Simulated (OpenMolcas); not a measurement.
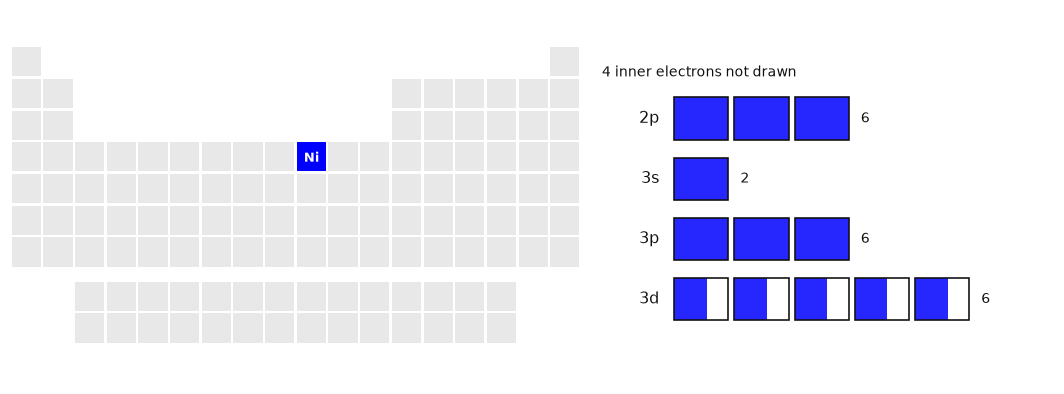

**Figure 1.** Left, the place of nickel in the periodic table; right, the outer shells of the leading configuration of the lowest level: a box for each of the 2l + 1 orbitals, shaded by the share of the shell that is filled, with the electron count at the right.

## Multiconfigurational calculation: Ni⁴⁺ (part 1 of 2)

- system: Ni⁴⁺, among 6 point charges of −2 e at 1.95 Å, trigonal antiprism (D3d), axial distortion 1.11, whose field is part of the energies.
- method: state-averaged CASSCF, active space 6 electrons in the shell 3d, basis ANO-RCC-VTZP, DKH2 scalar Hamiltonian, spin-orbit coupling by RASSI with atomic mean-field integrals (OpenMolcas)

### Input file
```
&GATEWAY
Coord
1

Ni 0.0 0.0 0.0
Basis=ANO-RCC-VTZP
Group=XYZ
NoMove
AngMom=0.0 0.0 0.0
AMFI
XField
3 Angstrom 0
0.000000 1.701476 0.952618 -2.000000
1.473521 -0.850738 0.952618 -2.000000
1.473521 0.850738 -0.952618 -2.000000
&SEWARD
&RASSCF
FileOrb=start.orb
Symmetry=1
Spin=5
nActEl=6 0 0
Inactive=3 6
Ras2=5 0
CIRoot=5 5 1
SDav=5
CIMx=300
Iter=120 100
PrWF=0.3
OrbListing=Nothing
MaxOrb=0
>>> COPY $Project.JobIph JOB001
&RASSCF
FileOrb=start.orb
Symmetry=1
Spin=3
nActEl=6 0 0
Inactive=3 6
Ras2=5 0
CIRoot=45 45 1
SDav=45
CIMx=300
Iter=120 100
PrWF=0.3
OrbListing=Nothing
MaxOrb=0
>>> COPY $Project.JobIph JOB002
&RASSCF
FileOrb=start.orb
Symmetry=1
Spin=1
nActEl=6 0 0
Inactive=3 6
Ras2=5 0
CIRoot=50 50 1
SDav=50
CIMx=300
Iter=120 100
PrWF=0.3
OrbListing=Nothing
MaxOrb=0
>>> COPY $Project.JobIph JOB003
&RASSI
NrOfJobIphs=3 5 45 50
1 2 3 4 5
1 2 3 4 5 6 7 8 9 10 11 12 13 14 15 16 17 18 19 20 21 22 23 24 25 26 27
28 29 30 31 32 33 34 35 36 37 38 39 40 41 42 43 44 45
1 2 3 4 5 6 7 8 9 10 11 12 13 14 15 16 17 18 19 20 21 22 23 24 25 26 27
28 29 30 31 32 33 34 35 36 37 38 39 40 41 42 43 44 45 46 47 48 49 50
IphNames
JOB001
JOB002
JOB003
EJob
SpinOrbit
DIPRint=1.0
SOCoupling=1000.0
Subsets=2
Property=9
'ANGMOM' 1 'ANGMOM' 2 'ANGMOM' 3 'MLTPL  1' 1 'MLTPL  1' 2 'MLTPL  1' 3
'AMFI' 1 'AMFI' 2 'AMFI' 3
SOProperty=3
'ANGMOM' 1 'ANGMOM' 2 'ANGMOM' 3
```

The file start.orb holds starting orbitals from an earlier step. A driver script formed the levels outside the program, from RASSI's spin-orbit matrix and the active-space energies, averaged over the components of each term or state.

Command:
```bash
OMP_NUM_THREADS=1 MOLCAS_MEM=1689 MOLCAS_PROJECT=a pymolcas a.inp > a.log  # once for each step of the input, in one work folder
```

### Output (extracts)
```
--- SEWARD ---
Basis set label: NI.ANO-RCC...6S5P3D2F1G.

      Electronic valence basis set:
      ------------------
      Associated Effective Charge  28.000000 au
      Associated Actual Charge     28.000000 au
      Nuclear Model: Point charge

      Shell  nPrim  nBasis  Cartesian Spherical Contaminant
         s      21       6        X
         p      15       5        X
         d      10       3                 X
         f       6       2                 X
         g       4       1                 X
                  Relativistic Douglas-Kroll-Hess integrals:
                    - DKH order of Hamiltonian: 2
                    - DKH order of Properties : 0
                  Atomic mean-field integrals
--- RASSCF ---
Wave function specifications:
      -----------------------------

      Number of closed shell electrons          18
      Number of electrons in active shells       6
      Max number of holes in RAS1 space          0
      Max nr of electrons in RAS3 space          0
      Number of inactive orbitals                9
      Number of active orbitals                  5
      Number of secondary orbitals              45
      Spin quantum number                      2.0
      State symmetry                             1
Orbital specifications:
      -----------------------

      Symmetry species                           1   2
                                                ag  au
      Frozen orbitals                            0   0
      Inactive orbitals                          3   6
      Active orbitals                            5   0
      RAS1 orbitals                              0   0
      RAS2 orbitals                              5   0
      RAS3 orbitals                              0   0
      Secondary orbitals                        22  23
      Deleted orbitals                           0   0
      Number of basis functions                 30  29
      Number of CSFs                             5
      Number of root(s) required                 5
      Iter CI   SX   CI       RASSCF       Energy    max ROT     max BLB   max BLB  Level Ln srch  Step   QN
          iter iter root      energy       change     param      element    value   shift minimum  type update
 Nr of preliminary CI iterations:   1
      Total energies have been shifted. Add                -1000.00 au
        1   1    9    0  -527.13997810    0.00E+00  -2.08E-01*   4  12 1  8.57E-01*  0.00   0.00    SX    NO
        2   1   11    0  -527.99532120   -8.55E-01*  4.89E-02    6  12 2  4.14E-01*  0.00   0.00    SX    NO
        3   1   10    0  -528.07230110   -7.70E-02*  3.10E-02    5  11 2 -1.46E-01*  0.00   0.00    SX    NO
        4   1   10    0  -528.08422856   -1.19E-02* -1.85E-02    6  12 2  9.39E-02*  0.00   0.00    SX    NO
        5   1   10    0  -528.08798574   -3.76E-03* -6.89E-03    5  11 2 -5.33E-02*  0.00   0.63    QN   YES
        6   1    7    0  -528.09002200   -2.04E-03* -3.19E-04    5  11 2 -1.67E-03*  0.00   1.04    QN   YES
        7   1    5    0  -528.09002476   -2.76E-06*  3.11E-05    6  12 2  4.56E-05   0.00   1.00    QN   YES
        8   1    4    0  -528.09002477   -1.66E-09   1.26E-05    6  10 1  1.25E-05   0.00   0.84    QN   YES
      Convergence after  8 iterations
        9   1    4    0  -528.09002477   -2.04E-10   1.26E-05    6  19 1  1.44E-06   0.00   0.84    QN   YES
      Natural orbitals and occupation numbers for root  1
      sym 1:   1.000000   1.000000   2.000000   1.000000   1.000000
      Natural orbitals and occupation numbers for root  2
      sym 1:   1.000000   1.000000   1.000000   2.000000   1.000000
      Natural orbitals and occupation numbers for root  3
      sym 1:   1.000000   1.000000   2.000000   1.000000   1.000000
::    RASSCF root number  1 Total energy:  -1528.10128585
::    RASSCF root number  2 Total energy:  -1528.09405236
::    RASSCF root number  3 Total energy:  -1528.09405235
::    RASSCF root number  4 Total energy:  -1528.08036664
::    RASSCF root number  5 Total energy:  -1528.08036663
--- RASSCF ---
Wave function specifications:
      -----------------------------

      Number of closed shell electrons          18
      Number of electrons in active shells       6
      Max number of holes in RAS1 space          0
      Max nr of electrons in RAS3 space          0
      Number of inactive orbitals                9
      Number of active orbitals                  5
      Number of secondary orbitals              45
      Spin quantum number                      1.0
      State symmetry                             1
Orbital specifications:
      -----------------------

      Symmetry species                           1   2
                                                ag  au
      Frozen orbitals                            0   0
      Inactive orbitals                          3   6
      Active orbitals                            5   0
      RAS1 orbitals                              0   0
      RAS2 orbitals                              5   0
      RAS3 orbitals                              0   0
      Secondary orbitals                        22  23
      Deleted orbitals                           0   0
      Number of basis functions                 30  29
      Number of CSFs                            45
      Number of root(s) required                45
      Iter CI   SX   CI       RASSCF       Energy    max ROT     max BLB   max BLB  Level Ln srch  Step   QN
          iter iter root      energy       change     param      element    value   shift minimum  type update
 Nr of preliminary CI iterations:   1
      Total energies have been shifted. Add                -1000.00 au
        1   1    9    0  -527.88613857    0.00E+00  -7.57E-03    8  16 1 -2.06E-02*  0.00   0.00    SX    NO
        2   1    8    0  -527.88667138   -5.33E-04*  2.31E-03    4  12 2 -1.52E-02*  0.00   0.00    SX    NO
        3   1    8    0  -527.88674773   -7.64E-05*  1.48E-03    4  12 2  7.07E-03*  0.00   0.00    SX    NO
        4   1    8    0  -527.88677320   -2.55E-05*  8.58E-04    4  12 2 -4.54E-03*  0.00   0.00    SX    NO
        5   1    8    0  -527.88678233   -9.12E-06* -3.23E-04    4  12 2  2.67E-03*  0.00   0.63    QN   YES
        6   1    4    0  -527.88678743   -5.10E-06*  9.28E-07    8  21 1  3.76E-06   0.00   1.00    QN   YES
        7   1    3    0  -527.88678743   -2.64E-11   4.42E-07    3  11 1  7.49E-07   0.00   1.04    QN   YES
      Convergence after  7 iterations
        8   1    3    0  -527.88678743    9.09E-13   4.42E-07    6  10 1 -1.26E-07   0.00   1.04    QN   YES
      Natural orbitals and occupation numbers for root  1
      sym 1:   0.739885   1.680677   0.908349   1.368908   1.302180
      Natural orbitals and occupation numbers for root  2
      sym 1:   0.912245   1.681913   0.735967   1.335633   1.334243
      Natural orbitals and occupation numbers for root  3
      sym 1:   0.737751   1.705925   0.737748   1.409289   1.409287
::    RASSCF root number  1 Total energy:  -1527.96469382
::    RASSCF root number  2 Total energy:  -1527.96469382
::    RASSCF root number  3 Total energy:  -1527.96426066
::    RASSCF root number  4 Total energy:  -1527.96258923
::    RASSCF root number  5 Total energy:  -1527.96258923
::    RASSCF root number  6 Total energy:  -1527.96115544
::    RASSCF root number  7 Total energy:  -1527.95733752
::    RASSCF root number  8 Total energy:  -1527.95733751
::    RASSCF root number  9 Total energy:  -1527.95465646
::    RASSCF root number 10 Total energy:  -1527.95465646
::    RASSCF root number 11 Total energy:  -1527.95362478
::    RASSCF root number 12 Total energy:  -1527.94552991
::    RASSCF root number 13 Total energy:  -1527.94496055
::    RASSCF root number 14 Total energy:  -1527.94496055
::    RASSCF root number 15 Total energy:  -1527.93801538
::    RASSCF root number 16 Total energy:  -1527.93801538
::    RASSCF root number 17 Total energy:  -1527.93755520
::    RASSCF root number 18 Total energy:  -1527.93566555
::    RASSCF root number 19 Total energy:  -1527.93482495
::    RASSCF root number 20 Total energy:  -1527.93482494
::    RASSCF root number 21 Total energy:  -1527.93382025
::    RASSCF root number 22 Total energy:  -1527.92771612
::    RASSCF root number 23 Total energy:  -1527.92671380
::    RASSCF root number 24 Total energy:  -1527.92671379
::    RASSCF root number 25 Total energy:  -1527.92121664
::    RASSCF root number 26 Total energy:  -1527.92121664
::    RASSCF root number 27 Total energy:  -1527.91800482
::    RASSCF root number 28 Total energy:  -1527.91800482
::    RASSCF root number 29 Total energy:  -1527.91719192
::    RASSCF root number 30 Total energy:  -1527.91695104
--- RASSCF ---
Wave function specifications:
      -----------------------------

      Number of closed shell electrons          18
      Number of electrons in active shells       6
      Max number of holes in RAS1 space          0
      Max nr of electrons in RAS3 space          0
      Number of inactive orbitals                9
      Number of active orbitals                  5
      Number of secondary orbitals              45
      Spin quantum number                      0.0
      State symmetry                             1
Orbital specifications:
      -----------------------

      Symmetry species                           1   2
                                                ag  au
      Frozen orbitals                            0   0
      Inactive orbitals                          3   6
      Active orbitals                            5   0
      RAS1 orbitals                              0   0
      RAS2 orbitals                              5   0
      RAS3 orbitals                              0   0
      Secondary orbitals                        22  23
      Deleted orbitals                           0   0
      Number of basis functions                 30  29
      Number of CSFs                            50
      Number of root(s) required                50
      Iter CI   SX   CI       RASSCF       Energy    max ROT     max BLB   max BLB  Level Ln srch  Step   QN
          iter iter root      energy       change     param      element    value   shift minimum  type update
 Nr of preliminary CI iterations:   1
      Total energies have been shifted. Add                -1000.00 au
        1   1    8    0  -527.78549433    0.00E+00   3.48E-03    7  12 1 -9.52E-03*  0.00   0.00    SX    NO
        2   1    8    0  -527.78562886   -1.35E-04* -1.04E-03    4  12 2 -7.59E-03*  0.00   0.00    SX    NO
        3   1    8    0  -527.78564787   -1.90E-05* -6.79E-04    4  12 2  3.56E-03*  0.00   0.00    SX    NO
        4   1    7    0  -527.78565432   -6.45E-06* -3.97E-04    4  12 2 -2.30E-03*  0.00   0.00    SX    NO
        5   1    7    0  -527.78565666   -2.34E-06* -1.50E-04    4  12 2  1.36E-03*  0.00   0.62    QN   YES
        6   1    3    0  -527.78565799   -1.33E-06*  2.53E-07    3  11 1  1.56E-06   0.00   1.00    QN   YES
        7   1    2    0  -527.78565799   -4.32E-12   4.15E-08    6  11 2 -3.33E-07   0.00   1.13    QN   YES
      Convergence after  7 iterations
        8   1    2    0  -527.78565799    2.27E-13   4.15E-08    6  14 2 -7.55E-08   0.00   1.13    QN   YES
      Natural orbitals and occupation numbers for root  1
      sym 1:   0.520557   1.942836   0.520557   1.508025   1.508025
      Natural orbitals and occupation numbers for root  2
      sym 1:   0.741447   0.741447   1.270167   1.976772   1.270167
      Natural orbitals and occupation numbers for root  3
      sym 1:   0.487376   1.689523   0.911944   1.177844   1.733313
::    RASSCF root number  1 Total energy:  -1527.90559291
::    RASSCF root number  2 Total energy:  -1527.90452250
::    RASSCF root number  3 Total energy:  -1527.89787140
::    RASSCF root number  4 Total energy:  -1527.89787139
::    RASSCF root number  5 Total energy:  -1527.89666120
::    RASSCF root number  6 Total energy:  -1527.89526686
::    RASSCF root number  7 Total energy:  -1527.89526685
::    RASSCF root number  8 Total energy:  -1527.88923690
::    RASSCF root number  9 Total energy:  -1527.88923690
::    RASSCF root number 10 Total energy:  -1527.88798139
::    RASSCF root number 11 Total energy:  -1527.88780006
::    RASSCF root number 12 Total energy:  -1527.88780006
::    RASSCF root number 13 Total energy:  -1527.88677215
::    RASSCF root number 14 Total energy:  -1527.88172500
::    RASSCF root number 15 Total energy:  -1527.88045324
::    RASSCF root number 16 Total energy:  -1527.88026703
::    RASSCF root number 17 Total energy:  -1527.88026703
::    RASSCF root number 18 Total energy:  -1527.87882039
::    RASSCF root number 19 Total energy:  -1527.87882039
::    RASSCF root number 20 Total energy:  -1527.87431177
::    RASSCF root number 21 Total energy:  -1527.87232863
::    RASSCF root number 22 Total energy:  -1527.87232863
::    RASSCF root number 23 Total energy:  -1527.84709800
::    RASSCF root number 24 Total energy:  -1527.83673722
::    RASSCF root number 25 Total energy:  -1527.83673721
::    RASSCF root number 26 Total energy:  -1527.82341643
::    RASSCF root number 27 Total energy:  -1527.82341642
::    RASSCF root number 28 Total energy:  -1527.82290603
::    RASSCF root number 29 Total energy:  -1527.79977908
::    RASSCF root number 30 Total energy:  -1527.79948811
```

(Continued in part 2.) Outcome of the run: converged.

The OpenMolcas run behind this took 35 s on one thread of Arm Neoverse N1. The host was shared, so the time is rough.
